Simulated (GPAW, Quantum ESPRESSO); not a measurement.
# Core-hole calculation of the Ti K edge in LaTiO3 (Pm-3m), part 3 of 4

Aim: the Ti K edge of LaTiO3 (Pm-3m) by two routes, a Lanczos recursion (XSpectra) and a sum over empty bands (GPAW), to see which features are robust.

Quantum ESPRESSO 7.5 and GPAW 26.7.0; core-hole supercells, plane-wave PAW LDA.

So far. Step 8 (Spectrum with XCH, Ti atom 2 (Quantum ESPRESSO)): The total-energy difference is 4971.74 eV. One term is added: -22.68 eV, since the hole is spin-paired here and a spin-polarised one costs that much less in the free atom (computed apart). The photon energy is then 4949.06 eV. The tabulated edge of the element is 4966 eV. The functional leaves an error in such absolute values: in the free atom LDA prices this hole 13.2 eV below PBE (computed apart), and PBE is itself good to a few eV.

### Step 9. Another broadening

Level of this step: X-ray absorption near-edge structure, plane-wave PAW LDA, one-electron final states by a Lanczos continued fraction (Quantum ESPRESSO).

The final state's lifetime shortens with energy, so measured features broaden above the edge; the saved Lanczos coefficients are redrawn with a width that grows.

File xspectra_plot.in:

```
&input_xspectra
   calculation='xanes_dipole', edge='K'
   prefix='x', outdir='tmp', xiabs=2, xe0=13.4121
   xonly_plot=.true., x_save_file='xanes.sav'
   xniter=3000, xcheck_conv=20, xerror=0.005
   xcoordcrys=.false., xepsilon(1)=1, xepsilon(2)=0, xepsilon(3)=0
/
&plot
   xnepoint=352, xemin=-10, xemax=45, terminator=.true., cut_occ_states=.true.
   gamma_mode='variable', gamma_energy(1)=4, gamma_energy(2)=25, gamma_value(1)=0.47, gamma_value(2)=4
/
&pseudos
   filecore='../Ti.wfc'
/
&cut_occ
   cut_desmooth=0.1, cut_stepl=0.05, cut_stepu=0.05, cut_ierror=1e-5
/
6 6 6 0 0 0
```

The run is started by

```console
> OMP_NUM_THREADS=1 xspectra.x -in xspectra_plot.in > xspectra_plot.out
```

Numbers of over 12 decimals in the logs are rounded to 6 here.

Log:

```text
     [... banner and references ...]
Reading input_file
     -------------------------------------------------------------------------

     calculation: xanes_dipole

     xonly_plot: TRUE
        => only the spectrum plot

     main plot parameters:
        cut_occ_states: TRUE
        gamma_mode:  variable
        -> first, constant up to point ( 4.00, 0.47) [eV]
        -> then, linear up to point (25.00, 4.00) [eV]
        -> finally, constant up to xemax
        xemin [eV]: -10.00
        xemax [eV]:  45.00
        xnepoint:  352
[...]
xemin [eV]: -10.00
        xemax [eV]:  45.00
        xnepoint:  352
        energy-dependent broadening parameter:
         -> first, constant up to point ( 4.00, 0.47) [eV]
         -> then, linear up to point (25.00, 4.00) [eV]
         -> finally, constant up to xemax
        Core level energy [eV]:  -4966.
         (from electron binding energy of neutral atoms in X-ray data booklet)

     Cross-section successfully written in xanes.dat

     -------------------------------------------------------------------------
                                END JOB XSpectra
     -------------------------------------------------------------------------
[key lines of the parts left out:]
Fermi level [eV]:  13.7769
```

It took 3.8 s on 1 MPI rank of Arm Neoverse N1, shared host; peak memory 0.05 GiB.

With a Lorentzian half width 0.47 eV up to 4 eV, rising linearly to 4 eV at 25 eV, the maxima are 4.4 eV (0.38), 14.1 eV (1.93) and 22.1 eV (1.93).

### Step 10. Ground state of the crystal (GPAW)

The second program starts from its own ground state, on the same cell and functional.

File scf.py:

```python
import numpy as np
from ase import Atoms
from ase.parallel import parprint, paropen
from gpaw import GPAW, PW, FermiDirac, Mixer, MixerDif, setup_paths
from gpaw.test import gen
setup_paths.insert(0, '.')
gen('Ti', name='nch1s', xcname='LDA', corehole=(1, 0, 0), write_xml=True)
from gpaw.mpi import world
world.barrier()

atoms = Atoms('LaTiO3',
    cell=[[3.92, 0, 0],
     [0, 3.92, 0],
     [0, 0, 3.92]],
    scaled_positions=[[0, 0, 0],
     [0.5, 0.5, 0.5],
     [0.5, 0, 0.5],
     [0, 0.5, 0.5],
     [0.5, 0.5, 0]],
    pbc=True)
atoms.calc = calc = GPAW(legacy_gpaw=True, mode=PW(500), xc='LDA', setups={1: 'nch1s'},
    kpts={'size': (6, 6, 6), 'gamma': True}, occupations=FermiDirac(0.05),
    charge=0, mixer=Mixer(0.1, 5, 50), maxiter=150,
    convergence={'density': 0.0001}, txt='scf.txt')
energy = atoms.get_potential_energy() + calc.get_reference_energy()
ef = calc.get_fermi_level()
out = dict(energy=energy, fermi=ef, forces=atoms.get_forces().tolist())
parprint(f'all-electron energy {energy:.4f} eV, Fermi level {ef:.4f} eV')
ev = np.array([[calc.get_eigenvalues(k, s) for k in range(len(calc.get_ibz_k_points()))] for s in range(calc.get_number_of_spins())])
out['homo'], out['lumo'], out['counts'] = ev[ev < ef].max(), ev[ev > ef].min(), sorted(set((ev < ef).sum((0, 2)).tolist()))
out['filled'] = (ev[:, 0] < ef).sum(1).tolist()
import json
with paropen('out.json', 'w') as f:
    json.dump(out, f)
```

The run is started by

```console
> OMP_NUM_THREADS=1 mpirun -n 4 gpaw python scf.py
```

Log:

```text
Input parameters:
  convergence: {density: 0.0001}
  kpts: {gamma: True,
         size: (6, 6, 6)}
  maxiter: 150
  mixer: {backend: pulay,
          beta: 0.1,
          method: separate,
          nmaxold: 5,
          weight: 50}
  mode: {ecut: 500.0,
         name: pw}
  occupations: {fixmagmom: False,
                name: fermi-dirac,
                width: 0.05}
  setups: {1: nch1s}

Initialize ...

[...]
4s(2) :    -0.168799     0.990650
3p(6) :    -1.425558     0.436626
4p(0) :    -0.056429     0.981035
3d(2) :    -0.164024     0.588737
*d    :     0.835976
--------------------------------

Diagonalizing with gridspacing h=0.050

state   all-electron     PAW
-------------------------------
3s:      -2.287902    -2.288205
3p:      -1.425558    -1.426242
3d:      -0.164024    -0.164519
*f:                    0.065395
-------------------------------
all-electron energy -260242.4120 eV, Fermi level 12.1273 eV
[key lines of the parts left out:]
Converged after 45 iterations.
Dipole moment: (-0.000000, -0.000000, -0.000000) |e|*Ang
Free energy:    -46.125568
Fermi level: 12.12727
```

The mesh shows no gap, so the system is treated as a metal and the core electron is put at the Fermi level (neutral cell).

### Step 11. Spectrum without a core hole, Ti atom 2 (GPAW)

This cheap baseline ignores the attraction of the hole: it shows the absorber's empty states as they are in the ground state. The data set with a hole of occupation 0 only carries the core orbital.

File xas.py:

```python
import numpy as np
from ase import Atoms
from ase.parallel import parprint, paropen
from gpaw import GPAW, PW, FermiDirac, Mixer, MixerDif, setup_paths
from gpaw.test import gen
setup_paths.insert(0, '.')
gen('Ti', name='nch1s', xcname='LDA', corehole=(1, 0, 0), write_xml=True)
from gpaw.mpi import world
world.barrier()

atoms = Atoms('LaTiO3',
    cell=[[3.92, 0, 0],
     [0, 3.92, 0],
     [0, 0, 3.92]],
    scaled_positions=[[0, 0, 0],
     [0.5, 0.5, 0.5],
     [0.5, 0, 0.5],
     [0, 0.5, 0.5],
     [0.5, 0.5, 0]],
    pbc=True)
atoms.calc = calc = GPAW(legacy_gpaw=True, mode=PW(500), xc='LDA', setups={1: 'nch1s'},
    kpts={'size': (9, 9, 9), 'gamma': True}, occupations=FermiDirac(0.1),
    charge=0, mixer=Mixer(0.1, 5, 50), maxiter=150,
    convergence={'density': 0.0001}, txt='scf.txt')
energy = atoms.get_potential_energy() + calc.get_reference_energy()
ef = calc.get_fermi_level()
out = dict(energy=energy, fermi=ef, forces=atoms.get_forces().tolist())
parprint(f'all-electron energy {energy:.4f} eV, Fermi level {ef:.4f} eV')
ev = np.array([[calc.get_eigenvalues(k, s) for k in range(len(calc.get_ibz_k_points()))] for s in range(calc.get_number_of_spins())])
out['homo'], out['lumo'], out['counts'] = ev[ev < ef].max(), ev[ev > ef].min(), sorted(set((ev < ef).sum((0, 2)).tolist()))
out['filled'] = (ev[:, 0] < ef).sum(1).tolist()

from ase.units import Ha
from gpaw.xas import dipole_matrix_elements
nb = int(calc.get_number_of_electrons() / 2) + 49
top, nb = nb, nb + 8 + nb // 12
nscf = calc.fixed_density(kpts={'size': (8, 8, 8), 'gamma': True}, nbands=nb,
    convergence={'bands': top, 'eigenstates': 1e-5}, maxiter=60, txt='nscf.txt')
cell = atoms.cell.array
ops = [cell.T @ U.T @ np.linalg.inv(cell.T) for U in nscf.wfs.kd.symmetry.op_scc]
E = np.arange(-25, 34, 0.1)
fwhm = np.interp(E, [4, 25], [0.94, 3.5])
Y, X, zero, highest = 0, 0, 1e9, 1e9
for spin in range(nscf.get_number_of_spins()):
    wfs = nscf.wfs
    A = dipole_matrix_elements(wfs.setups[1])
    eps = np.zeros((wfs.kd.nibzkpts, nb))
    d = np.zeros((3, A.shape[1], wfs.kd.nibzkpts, nb), complex)
    for kpt in wfs.kpt_u:
        if kpt.s == spin and 1 in kpt.P_ani:
            eps[kpt.k] = kpt.eps_n * Ha
            d[:, :, kpt.k] = (kpt.weight * wfs.nspins / 2) ** 0.5 * np.inner(A, kpt.P_ani[1])
    world.sum(eps)
    world.sum(d)
    T = np.einsum('amkn,bmkn->abkn', d, d.conj()).real
    T = sum(np.einsum('ai,ijkn,bj->abkn', R, T, R) for R in ops) / len(ops)
    empty = eps > ef
    zero, highest = min(zero, eps[empty].min()), min(highest, eps[:, top - 1].min())
    lines = [(eps, T, empty)] if spin == 0 else lines + [(eps, T, empty)]
for eps, T, empty in lines:
    f = np.einsum('aakn->akn', T).reshape(3, -1)
    x = eps.ravel() - zero
    w = np.interp(x, E, fwhm) / 2.35482
    g = np.exp(-0.5 * ((E[:, None] - x) / w) ** 2) / (w * (2 * np.pi) ** 0.5)
    Y = Y + (f * empty.ravel()) @ g.T
    X = X + (f * ~empty.ravel()) @ g.T
out.update(E=E.round(2).tolist(), xas=Y.tolist(), xes=X.tolist(), zero=zero, valid=highest - zero, nk=len(eps), nb=nb)
for i in range(0, len(E), 10):
    parprint(f'{E[i]:7.2f}', *(f'{v:10.3e}' for v in Y[:, i]))
import json
with paropen('out.json', 'w') as f:
    json.dump(out, f)
```

The run is started by

```console
> OMP_NUM_THREADS=1 mpirun -n 4 gpaw python xas.py
```

Log:

```text
Input parameters:
  convergence: {density: 0.0001}
  kpts: {gamma: True,
         size: (9, 9, 9)}
  maxiter: 150
  mixer: {backend: pulay,
          beta: 0.1,
          method: separate,
          nmaxold: 5,
          weight: 50}
  mode: {ecut: 500.0,
         name: pw}
  occupations: {fixmagmom: False,
                name: fermi-dirac,
                width: 0.1}
  setups: {1: nch1s}

Initialize ...

[...]
*d    :     0.835976
--------------------------------

Diagonalizing with gridspacing h=0.050

state   all-electron     PAW
-------------------------------
3s:      -2.287902    -2.288205
3p:      -1.425558    -1.426242
3d:      -0.164024    -0.164519
*f:                    0.065395
-------------------------------
all-electron energy -260242.4128 eV, Fermi level 12.2088 eV
[...]
32.00  7.124e-07  7.124e-07  7.124e-07
  33.00  6.816e-07  6.816e-07  6.816e-07
[key lines of the parts left out:]
Converged after 42 iterations.
Dipole moment: (-0.000000, -0.000000, -0.000000) |e|*Ang
Free energy:    -46.152432
Fermi level: 12.20879
```

The Ti K spectrum, Ti atom 2, no core hole (energy from the lowest empty level; intensity scaled to a mean of 1 over the first 20 eV):

```tsv
E (eV)	intensity
-2.0	0.00
-0.5	0.00
1.0	0.08
2.5	0.23
4.0	0.36
5.5	0.19
7.0	0.06
8.5	0.11
10.0	0.41
11.5	1.80
13.0	2.47
14.5	2.21
16.0	1.83
17.5	1.71
19.0	1.56
20.5	1.86
22.0	1.90
23.5	1.84
25.0	1.81
26.5	1.79
28.0	1.82
```

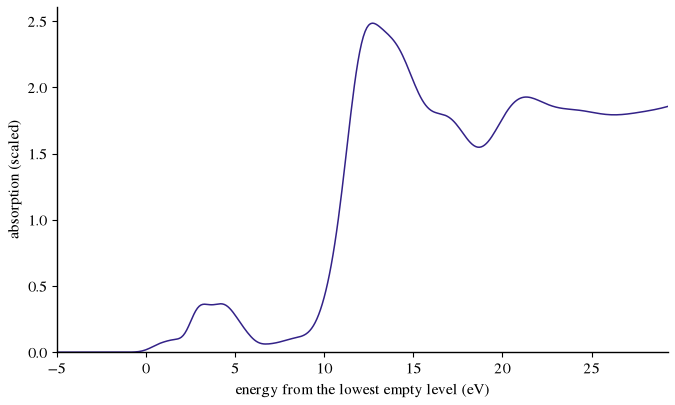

The Ti K edge, Ti atom 2, no core hole: main maxima at 4.2, 12.7 and 21.3 eV.

Main maxima below 28 eV (height): 4.2 eV (0.37), 12.7 eV (2.48) and 21.3 eV (1.93). A K edge sees empty p states. The first eV above the zero hold little dipole weight, as the lowest empty bands are of d character; the main edge, of 4p character, rises through 0.6 near 10 eV above the zero.

The same matrix elements for filled bands give the Ti K emission of Ti atom 2 (ground-state approximation; energy from the lowest empty level, largest value 1):

```tsv
E (eV)	emission
-24.0	0.00
-22.5	0.00
-21.0	0.09
-19.5	0.85
-18.0	0.02
-16.5	0.03
-15.0	0.00
-13.5	0.00
-12.0	0.00
-10.5	0.00
-9.0	0.00
-7.5	0.28
-6.0	0.59
-4.5	0.37
-3.0	0.00
-1.5	0.00
0.0	0.00
1.5	0.00
3.0	0.00
```

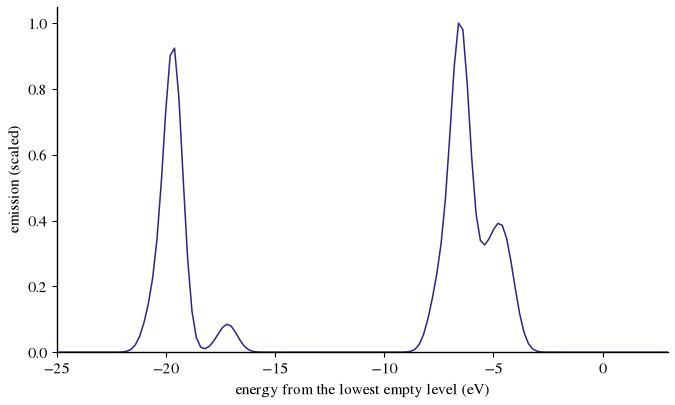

X-ray emission from the filled bands.

Emission maxima: -19.6 eV (0.92), -17.2 eV (0.09), -6.6 eV (1.00) and -4.8 eV (0.39).

### Step 12. Supercell without a hole, the energy reference (GPAW)

Total energies of two programs can't be mixed, so the cell and mesh of GPAW's hole run get a reference energy of their own.

scf.py: that of step 10 with these lines changed.

```diff
@@ -10,9 +10,14 @@
 
-atoms = Atoms('LaTiO3',
-    cell=[[3.92, 0, 0],
-     [0, 3.92, 0],
-     [0, 0, 3.92]],
+atoms = Atoms('La2Ti2O6',
+    cell=[[3.92, 0, 3.92],
+     [0, 3.92, 3.92],
+     [-3.92, 0, 3.92]],
     scaled_positions=[[0, 0, 0],
+     [0.5, 0, 0.5],
+     [0.25, 0.5, 0.75],
+     [0.75, 0.5, 0.25],
+     [0.5, 0, 0],
+     [0, 0, 0.5],
+     [0, 0.5, 0],
      [0.5, 0.5, 0.5],
-     [0.5, 0, 0.5],
      [0, 0.5, 0.5],
@@ -20,4 +25,4 @@
     pbc=True)
-atoms.calc = calc = GPAW(legacy_gpaw=True, mode=PW(500), xc='LDA', setups={1: 'nch1s'},
-    kpts={'size': (6, 6, 6), 'gamma': True}, occupations=FermiDirac(0.05),
+atoms.calc = calc = GPAW(legacy_gpaw=True, mode=PW(500), xc='LDA', setups={2: 'nch1s'},
+    kpts={'size': (6, 6, 6), 'gamma': True}, occupations=FermiDirac(0.1),
     charge=0, mixer=Mixer(0.1, 5, 50), maxiter=150,
```

The run is started by

```console
> OMP_NUM_THREADS=1 mpirun -n 4 gpaw python scf.py
```

Log:

```text
Input parameters:
  convergence: {density: 0.0001}
  kpts: {gamma: True,
         size: (6, 6, 6)}
  maxiter: 150
  mixer: {backend: pulay,
          beta: 0.1,
          method: separate,
          nmaxold: 5,
          weight: 50}
  mode: {ecut: 500.0,
         name: pw}
  occupations: {fixmagmom: False,
                name: fermi-dirac,
                width: 0.1}
  setups: {2: nch1s}

Initialize ...

[...]
4s(2) :    -0.168799     0.990650
3p(6) :    -1.425558     0.436626
4p(0) :    -0.056429     0.981035
3d(2) :    -0.164024     0.588737
*d    :     0.835976
--------------------------------

Diagonalizing with gridspacing h=0.050

state   all-electron     PAW
-------------------------------
3s:      -2.287902    -2.288205
3p:      -1.425558    -1.426242
3d:      -0.164024    -0.164519
*f:                    0.065395
-------------------------------
all-electron energy -520484.8473 eV, Fermi level 12.2095 eV
[key lines of the parts left out:]
Converged after 48 iterations.
Dipole moment: (0.000000, -0.000000, -0.000000) |e|*Ang
Free energy:    -92.321002
Fermi level: 12.20954
```

Reference energy: -520484.847 eV with the cores included.

(Continued in part 4 of 4.)

[Banner, clock and machine lines of the logs are left out without a mark of their own.]

[Logs are printed without paths, hosts, clocks, repeated set-up lines and the standing remarks that a program may print on its own settings, such as how far it seeks lower states.]

[Hosts, paths, dates, database ids (printed as entryN), source tags and the programs' standing remarks are cut or masked in the printed files.]

[Lists of maxima count a maximum above −3 eV only where it reaches 4 % of the highest in the window and stands out from its surroundings by 2 % of it (1.5 % where it reaches 55 %); shoulders and weaker maxima are passed over, and of the rest the first, up to two pre-edge ones and the few strongest are named.]
